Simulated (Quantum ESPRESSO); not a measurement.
# IrO2: valence-band photoemission, part 10 of 22

Aim: the valence spectrum of IrO2 from He I to hard X-rays, and which orbitals make each feature.

From the literature, measured:
- Band energy, d-band center of the valence band photoemission spectrum relative to the Fermi level: -2.78 eV (valence band photoemission, background-corrected; rutile Ir oxide reference; Centroid computed from the measured valence band spectrum; occupied states only, includes O 2p contribution, depends on background and integration range). “Sub-10-nm-sized Au@AuxIr1−x metal-core/alloy-shell nanoparticles as highly durable catalysts for acidic water splitting”, 2024, pmc:10914371.
- Spin–orbit splitting, Ir 4f core level splitting (4f5/2 - 4f7/2), approximate: 3 eV (XPS, monochromatic Al K-alpha; sintered polycrystalline pellet, fractured in vacuum; core-level 4f splitting from peak positions, not a valence band splitting). “Anomalies in the electronic structure of a 5d transition metal oxide, IrO2”, 2021, arxiv:2109.12330.

Quantum ESPRESSO 7.5; DFT, PBE, plane waves, ultrasoft GBRV pseudopotentials, scalar-relativistic (the session's first sound run).

So far. Step 6 (With spin–orbit coupling: self-consistent run): The run ends at a pressure of 5.74 GPa, with forces up to 0.039 eV/Å. Step 8 (With a Hubbard U: self-consistent run): The run ends at a pressure of 6.37 GPa, with forces up to 0.062 eV/Å.

### Step 10. Projected DOS and spectra

Level of this step: DFT, PBE+U, plane waves, ultrasoft GBRV pseudopotentials, scalar-relativistic (Quantum ESPRESSO).

projwfc.x splits the states by atom and shell, which the spectra need, since each shell has its own cross section.

Contents of projwfc.in:

```
&projwfc
  prefix = 'pes'
  outdir = './tmp'
  filpdos = 'pes'
  ngauss = 0
  degauss = 0.00735
  DeltaE = 0.05
  Emin = -16.32
  Emax = 25.68
/
```

The run is started by

```
> OMP_NUM_THREADS=1 mpirun -n 4 projwfc.x -nk 4 -in projwfc.in > projwfc.out
```

The log of the run:

```text
[banner, memory and clock lines left out]
Program PROJWFC v.7.5 starts

          URL

     ./tmp/pes.save/

     IMPORTANT: XC functional enforced from input :
     Exchange-correlation= PBE
                           (   1   4   3   4   0   0   0)
     Any further DFT definition will be discarded
     Please, verify this is what you really want

     G-vector sticks info

     Check: negative core charge=   -0.000002

     negative rho (up, down):  3.110E-01 3.110E-01

     Gaussian broadening (read from input): ngauss,degauss=   0    0.007350

     Calling projwave ....

  Problem Sizes
  natomwfc =           40
  nbnd     =           44
  nkstot   =          294
  npwx     =         1868
  nkb      =           94

     Atomic states used for projection
     (read from pseudopotential files):

     state #   1: atom   1 (Ir ), wfc  1 (l=1 m= 1)
     state #   2: atom   1 (Ir ), wfc  1 (l=1 m= 2)
     state #   3: atom   1 (Ir ), wfc  1 (l=1 m= 3)
     state #   4: atom   1 (Ir ), wfc  2 (l=2 m= 1)
     state #   5: atom   1 (Ir ), wfc  2 (l=2 m= 2)
     state #   6: atom   1 (Ir ), wfc  2 (l=2 m= 3)
     state #   7: atom   1 (Ir ), wfc  2 (l=2 m= 4)
     state #   8: atom   1 (Ir ), wfc  2 (l=2 m= 5)
     state #   9: atom   1 (Ir ), wfc  3 (l=0 m= 1)
     state #  10: atom   1 (Ir ), wfc  4 (l=1 m= 1)
     state #  11: atom   1 (Ir ), wfc  4 (l=1 m= 2)
     state #  12: atom   1 (Ir ), wfc  4 (l=1 m= 3)
     state #  13: atom   2 (Ir1), wfc  1 (l=1 m= 1)
     state #  14: atom   2 (Ir1), wfc  1 (l=1 m= 2)
     state #  15: atom   2 (Ir1), wfc  1 (l=1 m= 3)
     state #  16: atom   2 (Ir1), wfc  2 (l=2 m= 1)
     state #  17: atom   2 (Ir1), wfc  2 (l=2 m= 2)
     state #  18: atom   2 (Ir1), wfc  2 (l=2 m= 3)
     state #  19: atom   2 (Ir1), wfc  2 (l=2 m= 4)
     state #  20: atom   2 (Ir1), wfc  2 (l=2 m= 5)
     state #  21: atom   2 (Ir1), wfc  3 (l=0 m= 1)
     state #  22: atom   2 (Ir1), wfc  4 (l=1 m= 1)
     state #  23: atom   2 (Ir1), wfc  4 (l=1 m= 2)
     state #  24: atom   2 (Ir1), wfc  4 (l=1 m= 3)
     state #  25: atom   3 (O  ), wfc  1 (l=0 m= 1)
     state #  26: atom   3 (O  ), wfc  2 (l=1 m= 1)
     state #  27: atom   3 (O  ), wfc  2 (l=1 m= 2)
     state #  28: atom   3 (O  ), wfc  2 (l=1 m= 3)
     state #  29: atom   4 (O  ), wfc  1 (l=0 m= 1)
     state #  30: atom   4 (O  ), wfc  2 (l=1 m= 1)
     state #  31: atom   4 (O  ), wfc  2 (l=1 m= 2)
     state #  32: atom   4 (O  ), wfc  2 (l=1 m= 3)
     state #  33: atom   5 (O  ), wfc  1 (l=0 m= 1)
     state #  34: atom   5 (O  ), wfc  2 (l=1 m= 1)
     state #  35: atom   5 (O  ), wfc  2 (l=1 m= 2)
     state #  36: atom   5 (O  ), wfc  2 (l=1 m= 3)
     state #  37: atom   6 (O  ), wfc  1 (l=0 m= 1)
     state #  38: atom   6 (O  ), wfc  2 (l=1 m= 1)
     state #  39: atom   6 (O  ), wfc  2 (l=1 m= 2)
     state #  40: atom   6 (O  ), wfc  2 (l=1 m= 3)

 k =   0.0000000000  0.0000000000  0.0000000000
==== e(   1) =   -36.24840 eV ====
     psi = 0.487*[#  14]+0.487*[#  15]+0.004*[#   2]+0.004*[#   3]+0.002*[#  31]
          +0.002*[#  32]+0.002*[#  39]+0.002*[#  40]+0.002*[#  11]+0.002*[#  12]
          +0.002*[#  29]+0.002*[#  37]
    |psi|^2 = 1.000
==== e(   2) =   -36.24815 eV ====
     psi = 0.486*[#   2]+0.486*[#   3]+0.004*[#  14]+0.004*[#  15]+0.002*[#  27]
          +0.002*[#  28]+0.002*[#  35]+0.002*[#  36]+0.002*[#  23]+0.002*[#  24]
          +0.002*[#  25]+0.002*[#  33]
    |psi|^2 = 1.000
==== e(   3) =   -36.12689 eV ====
     psi = 0.486*[#   1]+0.485*[#  13]+0.008*[#  10]+0.008*[#  22]+0.003*[#  26]
          +0.003*[#  30]+0.003*[#  34]+0.003*[#  38]
    |psi|^2 = 1.000
==== e(   4) =   -36.11040 eV ====
     psi = 0.488*[#  13]+0.488*[#   1]+0.010*[#  10]+0.010*[#  22]+0.001*[#  26]
          +0.001*[#  30]+0.001*[#  34]+0.001*[#  38]
    |psi|^2 = 1.000
==== e(   5) =   -36.00257 eV ====
     psi = 0.490*[#  14]+0.490*[#  15]+0.004*[#   2]+0.004*[#   3]+0.003*[#  11]
          +0.003*[#  12]+0.002*[#  25]+0.002*[#  33]
    |psi|^2 = 1.000
==== e(   6) =   -36.00231 eV ====
     psi = 0.490*[#   2]+0.490*[#   3]+0.004*[#  14]+0.004*[#  15]+0.003*[#  23]
          +0.003*[#  24]+0.002*[#  29]+0.002*[#  37]
    |psi|^2 = 1.000
==== e(   7) =    -7.15836 eV ====
     psi = 0.174*[#   9]+0.174*[#  21]+0.160*[#  25]+0.160*[#  29]+0.160*[#  33]
          +0.160*[#  37]+0.003*[#   4]+0.003*[#  16]+0.001*[#   8]+0.001*[#  20]

    |psi|^2 = 0.997
==== e(   8) =    -5.93336 eV ====
     psi = 0.190*[#  25]+0.190*[#  29]+0.190*[#  33]+0.190*[#  37]+0.055*[#   4]
          +0.055*[#  16]+0.051*[#   8]+0.051*[#  20]+0.010*[#   9]+0.010*[#  21]

    |psi|^2 = 1.000
==== e(   9) =    -4.87034 eV ====
     psi = 0.420*[#  29]+0.420*[#  37]+0.044*[#  11]+0.044*[#  12]+0.031*[#  23]
          +0.031*[#  24]+0.002*[#   2]+0.002*[#   3]+0.002*[#  14]+0.002*[#  15]

    |psi|^2 = 0.998
==== e(  10) =    -4.87016 eV ====
     psi = 0.420*[#  25]+0.420*[#  33]+0.044*[#  23]+0.044*[#  24]+0.031*[#  11]
          +0.031*[#  12]+0.002*[#  14]+0.002*[#  15]+0.002*[#   2]+0.002*[#   3]

    |psi|^2 = 0.998
==== e(  11) =     4.00850 eV ====
     psi = 0.094*[#   8]+0.094*[#  20]+0.076*[#  27]+0.076*[#  28]+0.076*[#  31]
          +0.076*[#  32]+0.076*[#  35]+0.076*[#  36]+0.076*[#  39]+0.076*[#  40]
          +0.052*[#   4]+0.052*[#  16]+0.045*[#   9]+0.045*[#  21]+0.002*[#  25]
          +0.002*[#  29]+0.002*[#  33]+0.002*[#  37]
    |psi|^2 = 0.998
==== e(  12) =     4.40608 eV ====
     psi = 0.207*[#   4]+0.207*[#  16]+0.062*[#  27]+0.062*[#  28]+0.062*[#  31]
          +0.062*[#  32]+0.062*[#  35]+0.062*[#  36]+0.062*[#  39]+0.062*[#  40]
          +0.044*[#   8]+0.044*[#  20]
    |psi|^2 = 0.998
==== e(  13) =     5.83199 eV ====
     psi = 0.242*[#  19]+0.242*[#   7]+0.064*[#  27]+0.064*[#  28]+0.064*[#  31]
          +0.064*[#  32]+0.064*[#  35]+0.064*[#  36]+0.064*[#  39]+0.064*[#  40]

    |psi|^2 = 0.996
==== e(  14) =     6.10975 eV ====
     psi = 0.260*[#  30]+0.260*[#  38]+0.207*[#   5]+0.207*[#   6]+0.033*[#  17]
          +0.033*[#  18]
    |psi|^2 = 0.999
==== e(  15) =     6.10976 eV ====
     psi = 0.260*[#  26]+0.260*[#  34]+0.207*[#  17]+0.207*[#  18]+0.033*[#   5]
          +0.033*[#   6]
    |psi|^2 = 0.999
==== e(  16) =     8.88530 eV ====
     psi = 0.231*[#  26]+0.231*[#  30]+0.231*[#  34]+0.231*[#  38]+0.034*[#  10]
          +0.034*[#  22]+0.003*[#   1]+0.003*[#  13]
    |psi|^2 = 0.997
[...]
+0.098*[#  32]+0.098*[#  39]+0.098*[#  40]+0.042*[#  11]+0.042*[#  12]
          +0.003*[#  25]+0.003*[#  33]+0.003*[#   2]+0.003*[#   3]+0.001*[#  23]
          +0.001*[#  24]
[...]
+0.098*[#  28]+0.098*[#  35]+0.098*[#  36]+0.042*[#  23]+0.042*[#  24]
[...]
+0.047*[#   8]+0.047*[#  20]
[...]
+0.003*[#   4]+0.003*[#  16]+0.003*[#   1]+0.003*[#  13]
[...]
+0.002*[#  23]+0.002*[#  24]
[...]
+0.002*[#  11]+0.002*[#  12]
[...]
+0.001*[#  13]
[...]
+0.030*[#  17]+0.030*[#  18]
[...]
+0.030*[#   5]+0.030*[#   6]
[...]
+0.003*[#  25]+0.003*[#  29]+0.003*[#  33]+0.003*[#  37]
[...]
+0.001*[#  12]
[...]
+0.001*[#  24]
[...]
+0.002*[#  12]
[...]
+0.002*[#  24]
[...]
+0.004*[#  26]+0.004*[#  30]+0.004*[#  34]+0.004*[#  38]
[...]
psi = 0.001*[#   9]+0.001*[#  21]
[...]
+0.001*[#  25]+0.001*[#  29]+0.001*[#  33]+0.001*[#  37]
[...]
psi = 0.013*[#   7]+0.013*[#  19]
[...]
+0.001*[#  37]+0.001*[#  38]+0.001*[#   4]+0.001*[#  16]
[...]
+0.006*[#  13]
[...]
+0.003*[#  15]
[...]
k =   0.0000000000  0.0000000000  0.2377160767
[...]
+0.005*[#  25]+0.005*[#  29]+0.005*[#  33]+0.005*[#  37]
[...]
+0.002*[#  33]+0.002*[#  37]+0.001*[#   9]+0.001*[#  21]
[...]
+0.001*[#  26]+0.001*[#  30]+0.001*[#  34]+0.001*[#  38]
[...]
+0.020*[#  26]+0.020*[#  30]+0.020*[#  34]+0.020*[#  38]
[...]
psi = 0.001*[#   9]+0.001*[#  21]
[...]
psi = 0.011*[#   7]+0.011*[#  19]
[...]
k =   0.0000000000  0.0000000000  0.3565741151
[...]
psi = 0.493*[#  13]+0.493*[#   1]+0.002*[#   9]+0.002*[#  21]
[...]
+0.002*[#   1]+0.002*[#  13]+0.001*[#   9]+0.001*[#  21]
[...]
+0.004*[#  35]+0.004*[#  36]+0.004*[#  39]+0.004*[#  40]
[...]
+0.007*[#  33]+0.007*[#  37]+0.005*[#  10]+0.005*[#  22]
[...]
+0.003*[#  33]+0.003*[#  37]+0.002*[#  10]+0.002*[#  22]
[...]
psi = 0.002*[#   9]+0.002*[#  21]
[...]
psi = 0.009*[#   7]+0.009*[#  19]
[...]
k =   0.0000000000  0.0000000000  0.4754321535
[...]
psi = 0.492*[#  13]+0.491*[#   1]+0.002*[#   9]+0.002*[#  21]
[...]
psi = 0.004*[#   9]+0.004*[#  21]
[...]
psi = 0.001*[#  10]+0.001*[#  22]
[...]
psi = 0.006*[#   7]+0.006*[#  19]
[...]
k =   0.0000000000  0.0000000000  0.5942901919
[...]
psi = 0.002*[#  22]+0.002*[#  10]
[...]
psi = 0.004*[#   7]+0.004*[#  19]
[...]
k =   0.0000000000  0.0000000000 -0.7131482302
[...]
psi = 0.009*[#  22]+0.001*[#  25]+0.001*[#  33]
[...]
psi = 0.009*[#  10]+0.001*[#  29]+0.001*[#  37]
[...]
k =   0.0000000000  0.1250000000  0.0000000000
[...]
psi = 0.001*[#   9]+0.001*[#  21]
[...]
psi = 0.001*[#  10]+0.001*[#  22]
[...]
+0.006*[#  28]+0.006*
[... cut ...]
#  16]+0.185*[#   8]+0.102*[#  20]+0.097*[#  29]+0.097*[#  37]
[...]
+0.018*[#  18]
[...]
+0.001*[#   4]
[...]
psi = 0.002*[#  21]
[...]
psi = 0.005*[#  23]+0.005*[#  24]
[...]
+0.001*[#  33]
[...]
+0.003*[#  15]
[...]
+0.002*[#   1]
[...]
psi = 0.002*[#   5]+0.002*[#   6]
[...]
k =  -0.3750000000  0.3750000000 -0.1188580384
[...]
+0.001*[#  29]+0.001*[#  37]
[...]
+0.001*[#  25]+0.001*[#  33]
[...]
+0.003*[#  34]
[...]
+0.003*[#  14]+0.003*[#  15]
[...]
+0.002*[#  18]
[...]
+0.001*[#   6]+0.001*[#  17]+0.001*[#  18]
[...]
+0.002*[#  33]+0.002*[#  37]+0.002*[#  12]+0.001*[#  16]
[...]
+0.003*[#  12]+0.002*[#  14]+0.002*[#  15]+0.001*[#  19]
[...]
+0.003*[#  18]+0.003*[#  22]+0.002*[#   8]
[...]
+0.008*[#  19]+0.002*[#  29]+0.002*[#  37]
[...]
+0.003*[#  25]+0.003*[#  33]+0.001*[#  23]+0.001*[#  24]
[...]
+0.003*[#  30]+0.003*[#  38]
[...]
+0.001*[#  23]+0.001*[#  24]
[...]
+0.003*[#  17]+0.003*[#  18]+0.002*[#  23]+0.002*[#  24]
[...]
+0.002*[#  23]+0.002*[#  24]+0.002*[#  11]+0.002*[#  12]
[...]
+0.001*[#  30]+0.001*[#  38]+0.001*[#  23]+0.001*[#  24]
[...]
+0.001*[#  11]+0.001*[#  12]
[...]
+0.001*[#  28]+0.001*[#  35]+0.001*[#  36]
[...]
+0.004*[#  18]+0.002*[#   4]
[...]
+0.004*[#  40]+0.003*[#   5]+0.003*[#   6]
[...]
psi = 0.392*[#  21]+0.083*[#  23]+0.083*[#  24]+0.043*[#   9]+0.040*[#  25]
[...]
+0.003*[#   8]+0.003*[#  26]+0.003*[#  34]
[...]
psi = 0.191*[#   9]+0.038*[#  23]+0.038*[#  24]+0.013*[#  11]+0.013*[#  12]
[...]
+0.002*[#   4]+0.002*[#   8]
[...]
psi = 0.003*[#  22]+0.002*[#  21]+0.001*[#  23]+0.001*[#  24]
    |psi|^2 = 0.011
==== e(  38) =    24.22145 eV ====
     psi = 0.278*[#   9]+0.041*[#  23]+0.041*[#  24]+0.023*[#  11]+0.023*[#  12]
[...]
+0.004*[#  20]+0.002*[#   4]+0.002*[#   8]
    |psi|^2 = 0.569
==== e(  39) =    26.50245 eV ====
     psi = 0.009*[#  23]+0.009*[#  24]+0.003*[#  11]+0.003*[#  12]
    |psi|^2 = 0.030
==== e(  40) =    26.65644 eV ====
     psi = 0.018*[#  11]+0.018*[#  12]+0.012*[#  23]+0.012*[#  24]+0.010*[#  22]
          +0.008*[#  10]+0.002*[#  21]+0.001*[#  17]+0.001*[#  18]+0.001*[#  25]
          +0.001*[#  26]+0.001*[#  33]+0.001*[#  34]
    |psi|^2 = 0.092
==== e(  41) =    28.33582 eV ====
     psi = 0.205*[#  11]+0.205*[#  12]+0.153*[#  21]+0.073*[#  23]+0.073*[#  24]
          +0.030*[#   9]+0.030*[#  10]+0.009*[#  27]+0.009*[#  28]+0.009*[#  35]
          +0.009*[#  36]+0.004*[#  31]+0.004*[#  32]+0.004*[#  39]+0.004*[#  40]
          +0.002*[#   2]+0.002*[#   3]+0.002*[#  14]+0.002*[#  15]+0.001*[#  22]
          +0.001*[#  25]+0.001*[#  33]+0.001*[#   4]+0.001*[#  26]+0.001*[#  34]

    |psi|^2 = 0.841
==== e(  42) =    29.32970 eV ====
     psi = 0.242*[#  23]+0.242*[#  24]+0.153*[#  11]+0.153*[#  12]+0.006*[#  31]
          +0.006*[#  32]+0.006*[#  39]+0.006*[#  40]+0.003*[#  14]+0.003*[#  15]
          +0.003*[#   2]+0.003*[#   3]+0.003*[#  27]+0.003*[#  28]+0.003*[#  35]
          +0.003*[#  36]
    |psi|^2 = 0.840
==== e(  43) =    30.97590 eV ====
     psi = 0.606*[#  22]+0.049*[#  10]+0.023*[#  21]+0.011*[#  13]+0.011*[#  26]
          +0.011*[#  34]+0.008*[#   9]+0.003*[#  25]+0.003*[#  33]
    |psi|^2 = 0.728
==== e(  44) =    31.88915 eV ====
     psi = 0.616*[#  10]+0.041*[#  22]+0.015*[#  23]+0.015*[#  24]+0.012*[#   1]
          +0.011*[#  30]+0.011*[#  38]+0.011*[#  11]+0.011*[#  12]+0.007*[#   9]
          +0.002*[#  29]+0.002*[#  37]+0.002*[#  26]+0.002*[#  34]
    |psi|^2 = 0.764

 k =  -0.3750000000  0.3750000000 -0.2377160767
==== e(   1) =   -36.24673 eV ====
```

It took 3.7 s on 4 MPI ranks of Arm Neoverse V2, shared host; 16 s of CPU time.

Numbers from this step:

```yaml
share_of_occupied_states_in_no_projected_shell: 0.0024 of the occupied states in the window
dos_at_the_fermi_level: 2.580 states/eV/cell
```

The DOS has structure finer than the step of the table below, so its rows give means over 2 eV, whole bins alone (the curve runs from -22.5 to 12.0 eV). Peaks (eV: height): total -19.0: 11.4, -7.5: 11.2, -2.1: 8.46, 10.5: 20.4; O 2p -7.5: 6.19, -5.3: 4.35, -2.1: 2.26, 0.3: 1.56; Ir 5d -7.5: 4.56, -5.2: 1.83, -2.1: 5.94, 2.5: 1.77; Ir 6p -19.0: 1.40, 9.3: 1.08, 9.8: 1.69, 11.4: 0.889; Ir 6s -20.0: 0.262, 11.0: 1.10, 11.4: 1.45, 11.8: 1.04.

DOS against E, zero at the Fermi level; means over each step; values in states/eV/cell:

```
E (eV)  total     O 2p   Ir 5d    Ir 6p    Ir 6s     O 2s
   -20   2.88  0.00982   0.259    0.351    0.146     2.11
   -18   1.12  0.00116  0.0686    0.154  0.00207    0.889
   -16      0        0       0        0        0        0
   -14      0        0       0        0        0        0
   -12      0        0       0        0        0        0
   -10  0.295    0.168   0.105  0.00258   0.0160  0.00272
    -8   3.92     2.22    1.45    0.117    0.101   0.0205
    -6   3.75     2.41    1.06    0.122   0.0864   0.0627
    -4   3.63     2.49   0.970    0.103   0.0264   0.0284
    -2   4.30     1.48    2.68   0.0525   0.0480   0.0202
     0   2.08    0.972    1.04   0.0362  0.00499  0.00915
     2   1.32    0.259   0.813   0.0221  0.00646    0.191
     4   2.51    0.962    1.30   0.0529   0.0222    0.138
     6  0.401    0.120   0.109   0.0517   0.0576   0.0583
     8  0.732    0.137  0.0233    0.300    0.116    0.137
    10   4.02    0.253  0.0252     1.00    0.437    0.178
```

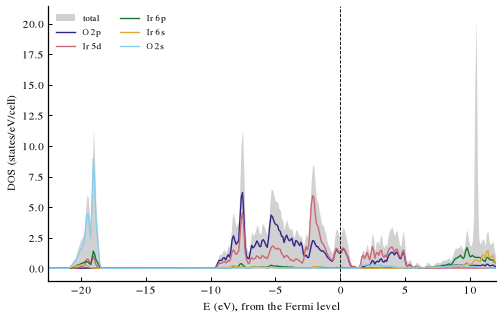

DOS against E.

This run's widths, added to any smearing of the DOS itself: Gaussian 0.35 eV, Lorentzian 0.1 eV plus 0.08 an eV of depth. Table of intensity by binding energy, zero at the Fermi level; values in % of the maximum within 13 eV:

```
binding energy (eV)  21.2 eV  150 eV  900 eV  1486.7 eV  5950 eV
                  0     26.3    25.8    19.8       19.4     19.1
                  2     99.2    79.2    98.7       98.7     98.7
                  4     61.3    74.3    27.5       25.3     24.5
                  6     57.5    69.7    29.0       26.7     26.2
                  8     64.1    71.4    37.4       35.6     35.5
                 10     7.13    8.97    4.59       4.19     4.10
                 12        -    3.41    1.75       1.39     1.22
                 14        -    3.83    1.98       1.38     1.06
                 16        -    8.02    4.18       2.69     1.86
                 18        -    40.9    21.2       13.2     8.71
                 20        -    70.8    37.2       23.4     15.9
                 22        -    11.9    6.22       3.91     2.71
```

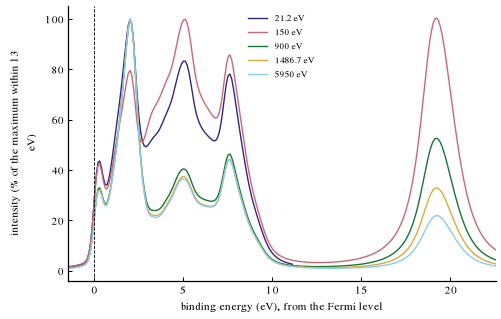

Intensity, plotted against binding energy.

(Part 10 of 22 ends here.)

[Logs are printed without paths, hosts, clocks, repeated set-up lines and the standing remarks that a program may print on its own settings, such as how far it seeks lower states.]

[Hosts, paths, dates, database ids (printed as entryN), source tags and the programs' standing remarks are cut or masked in the printed files.]

[Maps of the electrostatic potential energy from the unnamed code leave out the sawtooth potential of an applied field or a dipole correction, so their vacuum need not be flat; work functions include it.]

[Peak lists hold at most the 14 tallest peaks of each spectrum; further lines can be left out.]
